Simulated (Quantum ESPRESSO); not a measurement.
## Magnetic state of EuCuSb from several starts

Aim: find out which collinear order of EuCuSb costs least.

Main program and level: Quantum ESPRESSO 7.5; PBE with U = 6 eV on Eu f (atomic projectors); plane waves with SSSP 1.3 efficiency PBE potentials, no spin-orbit coupling.

**1. The starting structure**

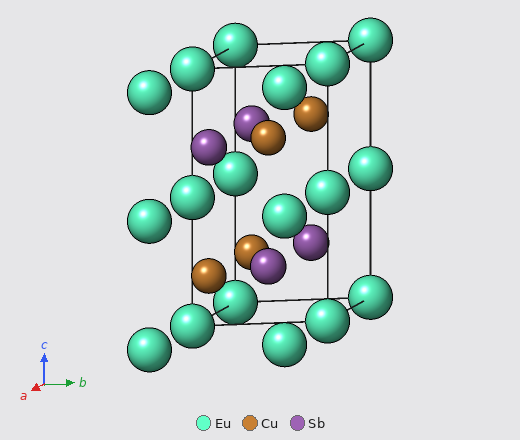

Start, viewed slightly off an axis; europium green, copper orange, antimony purple. 2×1×1 cells are drawn. Some periodic images of atoms are drawn too.

The cell comes from Materials Project 2023-11-01, a database of computed structures, and need not be the stable phase.

**2. Start 1: ferro ++**

The signs are those of the starting moments on the seeded atoms, the atoms that are given a moment.

File pw.in:

```
&CONTROL
  calculation = 'scf'
  prefix = 'pwscf'
  outdir = './tmp'
  pseudo_dir = './pseudo'
  disk_io = 'nowf'
/
&SYSTEM
  ibrav = 0
  celldm(1) = 8
  nat = 6
  ntyp = 3
  ecutwfc = 55
  ecutrho = 440
  nbnd = 62
  occupations = 'smearing'
  smearing = 'fd'
  degauss = 0.00367493
  nspin = 2
  starting_magnetization(1) = 0.4118
  starting_magnetization(2) = 0
  starting_magnetization(3) = 0
/
&ELECTRONS
  conv_thr = 1.2d-08
  electron_maxstep = 150
  mixing_beta = 0.3
/
ATOMIC_SPECIES
Eu    151.9640 Eu.paw.z_17.atompaw.wentzcovitch.v1.2.upf
Cu     63.5460 Cu.paw.z_11.ld1.psl.v1.0.0-low.upf
Sb    121.7600 sb_pbe_v1.4.uspp.F.UPF
CELL_PARAMETERS alat
   1.0660417500545    0.0000000000000    0.0000000000000
  -0.5330208750273    0.9232193203602    0.0000000000000
   0.0000000000000    0.0000000000000    2.0186999326315
ATOMIC_POSITIONS crystal
Eu      0.0000000000    0.0000000000    0.0000000000
Eu      0.0000000000    0.0000000000    0.5000000000
Cu      0.3333333300    0.6666666700    0.7500000000
Cu      0.6666666700    0.3333333300    0.2500000000
Sb      0.3333333300    0.6666666700    0.2500000000
Sb      0.6666666700    0.3333333300    0.7500000000
K_POINTS automatic
8 8 4 0 0 0
HUBBARD {atomic}
U Eu-4f 6.0000
```

On the command line:

```sh
> OMP_NUM_THREADS=1 mpirun -n 4 pw.x -nk 4 -in pw.in > pw.out
```

Log:

```text
Program PWSCF v.7.5 starts

     file Eu.paw.z_17.atompaw.wentzcovitch.v1.2.upf: wavefunction(s)  6S 0P 5D 0D 4F 0F renormalized
     file Cu.paw.z_11.ld1.psl.v1.0.0-low.upf: wavefunction(s)  4S 3D renormalized
     Message from routine setup:
     using ibrav=0 with symmetry is DISCOURAGED, use correct ibrav instead

     K-points division:     npool     =       4
     Subspace diagonalization in iterative solution of the eigenvalue problem:

     G-vector sticks info
     --------------------
     sticks:   dense  smooth     PW     G-vecs:    dense   smooth      PW
     Sum        2221    1099    313               158579    56003    8549

     Using Slab Decomposition

     bravais-lattice index     =            0
     lattice parameter (alat)  =       8.0000  a.u.
     unit-cell volume          =    1017.2339 (a.u.)^3
     number of atoms/cell      =            6
     number of atomic types    =            3
     number of electrons       =        86.00
     number of Kohn-Sham states=           62
     kinetic-energy cutoff     =      55.0000  Ry
     charge density cutoff     =     440.0000  Ry
     scf convergence threshold =      1.2E-08
     mixing beta               =       0.3000
     number of iterations used =            8  plain     mixing
     Exchange-correlation=  SLA  PW   PBX  PBC
                           (   1   4   3   4   0   0   0)
     Hubbard projectors: atomic
     Hubbard parameters of DFT+U (Dudarev formulation) in eV:
     U(Eu-4f) =  6.0000

     Internal variables: lda_plus_u =T, lda_plus_u_kind = 0

     Internal variables: orbital_resolved =F, hub_pot_fix =F, apply_U = F

     celldm(1)=   8.000000  celldm(2)=   0.000000  celldm(3)=   0.000000
     celldm(4)=   0.000000  celldm(5)=   0.000000  celldm(6)=   0.000000

     crystal axes: (cart. coord. in units of alat)
               a(1) = (   1.066042   0.000000   0.000000 )
               a(2) = (  -0.533021   0.923219   0.000000 )
               a(3) = (   0.000000   0.000000   2.018700 )

     reciprocal axes: (cart. coord. in units 2 pi/alat)
               b(1) = (  0.938050  0.541583 -0.000000 )
               b(2) = (  0.000000  1.083166  0.000000 )
               b(3) = (  0.000000 -0.000000  0.495368 )

     PseudoPot. # 1 for Eu read from file:
     Eu.paw.z_17.atompaw.wentzcovitch.v1.2.upf
     Pseudo is Projector augmented-wave + core cor, Zval = 17.0
     Generated using ATOMPAW code
     Shape of augmentation charge: BESSEL
     Using radial grid of 1109 points,  8 beta functions with:
                l(1) =   0
                l(2) =   0
                l(3) =   1
                l(4) =   1
                l(5) =   2
                l(6) =   2
                l(7) =   3
                l(8) =   3
     Q(r) pseudized with 0 coefficients

     PseudoPot. # 2 for Cu read from file:
     Cu.paw.z_11.ld1.psl.v1.0.0-low.upf
     Pseudo is Projector augmented-wave + core cor, Zval = 11.0
     Generated using &quot;atomic&quot; code by A. Dal Corso  v.6.3MaX
     Shape of augmentation charge: PSQ
     Using radial grid of 1199 points,  6 beta functions with:
                l(1) =   0
                l(2) =   0
                l(3) =   1
                l(4) =   1
                l(5) =   2
                l(6) =   2
     Q(r) pseudized with 0 coefficients

     PseudoPot. # 3 for Sb read from file:
     sb_pbe_v1.4.uspp.F.UPF
     Pseudo is Ultrasoft + core correction, Zval = 15.0
     Generated by new atomic code, or converted to UPF format
     Using radial grid of  891 points,  6 beta functions with:
                l(1) =   0
                l(2) =   0
                l(3) =   1
                l(4) =   1
                l(5) =   2
                l(6) =   2
     Q(r) pseudized with  8 coefficients,  rinner =    1.350   1.350   1.350
                                                       1.350   1.350

     atomic species   valence    mass     pseudopotential
     Eu               17.00   151.96400     Eu( 1.00)
     Cu               11.00    63.54600     Cu( 1.00)
     Sb               15.00   121.76000     Sb( 1.00)

     Starting magnetic structure
     atomic species   magnetization
     Eu              0.412
     Cu              0.000
     Sb              0.000

     24 Sym. Ops., with inversion, found (12 have fractional translation)

   Cartesian axes

     site n.     atom                  positions (alat units)
         1        Eu     tau(   1) = (   0.0000000   0.0000000   0.0000000  )
         2        Eu     tau(   2) = (   0.0000000   0.0000000   1.0093500  )
         3        Cu     tau(   3) = (  -0.0000000   0.6154795   1.5140249  )
         4        Cu     tau(   4) = (   0.5330209   0.3077398   0.5046750  )
         5        Sb     tau(   5) = (  -0.0000000   0.6154795   0.5046750  )
         6        Sb     tau(   6) = (   0.5330209   0.3077398   1.5140249  )

     number of k points=    30  Fermi-Dirac smearing, width (Ry)=  0.0037
                       cart. coord. in units 2pi/alat
        k(    1) = (   0.0000000   0.0000000   0.0000000), wk =   0.0039062
        k(    2) = (   0.0000000   0.0000000   0.1238421), wk =   0.0078125
        k(    3) = (   0.0000000   0.0000000  -0.2476842), wk =   0.0039062
        k(    4) = (   0.0000000   0.1353958   0.0000000), wk =   0.0234375
        k(    5) = (   0.0000000   0.1353958   0.1238421), wk =   0.0468750
        [... 25 further k-points ...]

     Dense  grid:   158579 G-vectors     FFT dimensions: (  60,  60, 108)

     Smooth grid:    56003 G-vectors     FFT dimensions: (  45,  45,  80)

     Generating pointlists ...
     new r_m :   0.3283 (alat units)  2.6266 (a.u.) for type    1
     new r_m :   0.2539 (alat units)  2.0311 (a.u.) for type    2
     new r_m :   0.2539 (alat units)  2.0311 (a.u.) for type    3

     Initial potential from superposition of free atoms

     starting charge      83.9901, renormalised to      86.0000

     STARTING HUBBARD OCCUPATIONS:

     =================== HUBBARD OCCUPATIONS ===================
     ------------------------ ATOM    1 ------------------------
     Tr[ns(  1)] (up, down, total) =   6.00000  0.00000  6.00000
     Atomic magnetic moment for atom   1 =   6.00000
     [... lines left out ...]
     ------------------------ ATOM    2 ------------------------
     Tr[ns(  2)] (up, down, total) =   6.00000  0.00000  6.00000
     Atomic magnetic moment for atom   2 =   6.00000
     [... lines left out ...]
     Number of occupied Hubbard levels =   12.0000

     Atomic wfc used for Hubbard projectors are NOT orthogonalized

     Starting wfcs are  100 randomized atomic wfcs
     Checking if some PAW data can be deallocated...

     Self-consistent Calculation

     iteration #  1     ecut=    55.00 Ry     beta= 0.30
     Davidson diagonalization with overlap
     ethr =  1.00E-02,  avg # of iterations =  2.5

     =================== HUBBARD OCCUPATIONS ===================
     ------------------------ ATOM    1 ------------------------
     Tr[ns(  1)] (up, down, total) =   6.98617  0.01577  7.00194
     Atomic magnetic moment for atom   1 =   6.97040
     [... lines left out ...]
     ------------------------ ATOM    2 ------------------------
     Tr[ns(  2)] (up, down, total) =   6.98617  0.01577  7.00194
     Atomic magnetic moment for atom   2 =   6.97040
     [... lines left out ...]
     Number of occupied Hubbard levels =   14.0039

     total energy              =   -2078.83411260 Ry
     estimated scf accuracy    <       6.38785462 Ry

     total magnetization       =    14.85 Bohr mag/cell
     absolute magnetization    =    16.03 Bohr mag/cell

     iteration #  2     ecut=    55.00 Ry     beta= 0.30
     Davidson diagonalization with overlap
     ethr =  7.43E-03,  avg # of iterations =  2.3

     total energy              =   -2081.17300423 Ry
     estimated scf accuracy    <       3.91216470 Ry

     total magnetization       =    13.92 Bohr mag/cell
     absolute magnetization    =    14.14 Bohr mag/cell

     iteration #  3     ecut=    55.00 Ry     beta= 0.30
     Davidson diagonalization with overlap
     ethr =  4.55E-03,  avg # of iterations =  2.0

     total energy              =   -2081.31170360 Ry
     estimated scf accuracy    <       0.84455831 Ry

     total magnetization       =    14.04 Bohr mag/cell
     absolute magnetization    =    14.54 Bohr mag/cell

     [... further iterations left out ...]

     iteration # 11     ecut=    55.00 Ry     beta= 0.30
     Davidson diagonalization with overlap
     ethr =  2.66E-09,  avg # of iterations =  5.2

     total energy              =   -2081.43789914 Ry
     estimated scf accuracy    <       0.00000522 Ry

     total magnetization       =    14.04 Bohr mag/cell
     absolute magnetization    =    14.35 Bohr mag/cell

     iteration # 12     ecut=    55.00 Ry     beta= 0.30
     Davidson diagonalization with overlap
     ethr =  2.66E-09,  avg # of iterations =  2.5

     total energy              =   -2081.43789886 Ry
     estimated scf accuracy    <       0.00000654 Ry

     total magnetization       =    14.04 Bohr mag/cell
     absolute magnetization    =    14.35 Bohr mag/cell

     iteration # 13     ecut=    55.00 Ry     beta= 0.30
     Davidson diagonalization with overlap
     ethr =  2.66E-09,  avg # of iterations =  2.0

     total energy              =   -2081.43789954 Ry
     estimated scf accuracy    <       0.00000031 Ry

     total magnetization       =    14.04 Bohr mag/cell
     absolute magnetization    =    14.34 Bohr mag/cell

     iteration # 14     ecut=    55.00 Ry     beta= 0.30
     Davidson diagonalization with overlap
     ethr =  3.66E-10,  avg # of iterations =  3.9

     Magnetic moment per site  (integrated on atomic sphere of radius R)
     atom   1 (R=0.328)  charge= 15.2421  magn=  6.9318
     atom   2 (R=0.328)  charge= 15.2421  magn=  6.9318
     atom   3 (R=0.254)  charge=  9.8594  magn= -0.0162
     atom   4 (R=0.254)  charge=  9.8594  magn= -0.0162
     atom   5 (R=0.254)  charge= 12.0299  magn= -0.0342
     atom   6 (R=0.254)  charge= 12.0299  magn= -0.0342

     End of self-consistent calculation

     =================== HUBBARD OCCUPATIONS ===================
     ------------------------ ATOM    1 ------------------------
     Tr[ns(  1)] (up, down, total) =   6.93157  0.00980  6.94137
     Atomic magnetic moment for atom   1 =   6.92177
     [... lines left out ...]
     ------------------------ ATOM    2 ------------------------
     Tr[ns(  2)] (up, down, total) =   6.93157  0.00980  6.94137
     Atomic magnetic moment for atom   2 =   6.92177
     [... lines left out ...]
     Number of occupied Hubbard levels =   13.8827

     [... lines left out ...]
     the Fermi energy is    11.2673 ev

!    total energy              =   -2081.43789973 Ry
     estimated scf accuracy    <          8.7E-09 Ry
     smearing contrib. (-TS)   =      -0.00035060 Ry
     internal energy E=F+TS    =   -2081.43754913 Ry

     The total energy is F=E-TS. E is the sum of the following terms:
     one-electron contribution =    -404.83946863 Ry
     hartree contribution      =     279.01265574 Ry
     xc contribution           =    -220.38469814 Ry
     ewald contribution        =    -642.17097370 Ry
     Hubbard energy            =       0.03418222 Ry
     one-center paw contrib.   =   -1093.08924661 Ry

     total magnetization       =    14.04 Bohr mag/cell
     absolute magnetization    =    14.34 Bohr mag/cell

     convergence has been achieved in  14 iterations

=------------------------------------------------------------------------------=
   JOB DONE.
=------------------------------------------------------------------------------=
```

Wall time 5.5 min (4 MPI ranks of Arm Neoverse V1, shared host); peak memory 2.5 GiB.

Spin moment in the atom's sphere by atom:

```
atom  spin moment in the atom's sphere (μB)
 Eu1                                   6.93
 Eu2                                   6.93
 Cu3                                  -0.02
 Cu4                                  -0.02
 Sb5                                  -0.03
 Sb6                                  -0.03
```

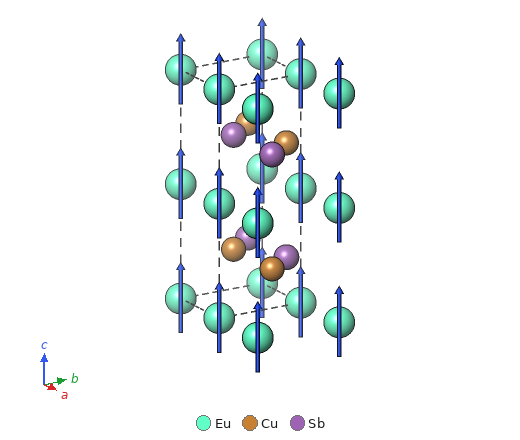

Spin moment in the atom's sphere as arrows, the longest 6.93 μB. Up and down stand for the sign. Arrows give size and sign along the axis of quantisation, drawn up and down the page. 2×1×1 cells are drawn. Some periodic images of atoms are drawn too.

Numbers from this step:

```yaml
smearing_term_ts: 0.004770 eV
magnetization: 14.04 μB
absolute_magnetization: 14.34 μB
final_state: ferromagnetic
```

(Continued in part 2 of 2.)

[Logs and program files are shortened in this print: banners, set-up blocks, solver, clock and traceback lines can be left out without a mark of their own.]

[Logs are printed without paths, hosts, clocks, repeated set-up lines and the standing remarks that a program may print on its own settings, such as how far it seeks lower states.]

[Hosts, paths, dates, database ids (printed as entryN), source tags and the programs' standing remarks are cut or masked in the printed files.]

[Where a cell is said to come from a database of computed structures, the database is the Materials Project.]
